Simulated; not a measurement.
# Majority and minority states of CrO₂ monolayer

CrO₂ monolayer; a = 2.907 Å and b = 2.957 Å in the plane at 118.8°. Calculated with the PBEsol+U functional (a plane-wave cutoff of 420 eV and 14 × 14 × 1 k-points). An effective U acts on Cr d (3.7 eV). Moments: O −0.2 μB and Cr 2.0 μB, where a minus sign marks those against the net moment. Other orders can lie lower. The curves are smoothed (Gaussian, σ = 0.14 eV).

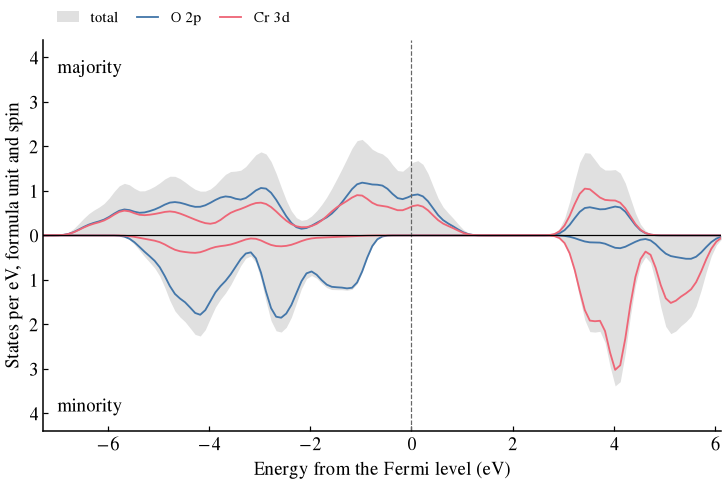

Filled majority states outnumber filled minority ones by 2.00 per formula unit: that is the net spin moment in μB. Only majority states cross the Fermi level; the other spin has a gap of about 3.8 eV there, so the calculation gives a half-metal. Averaged over filled and empty states, the Cr 3d states of the two spins are centred at −1.7 and 2.5 eV, an exchange splitting of 4.2 eV, to which U adds.

Cost of the run (SCF, states at listed k-points, fields at the nuclei and DOS, PBEsol+U, spin-polarised, CrO2, 3 atoms, k-mesh 14×14×1, cutoff 420 eV): 42 s of wall time on 2 threads of AMD EPYC 9R45 (Zen 5), shared host.
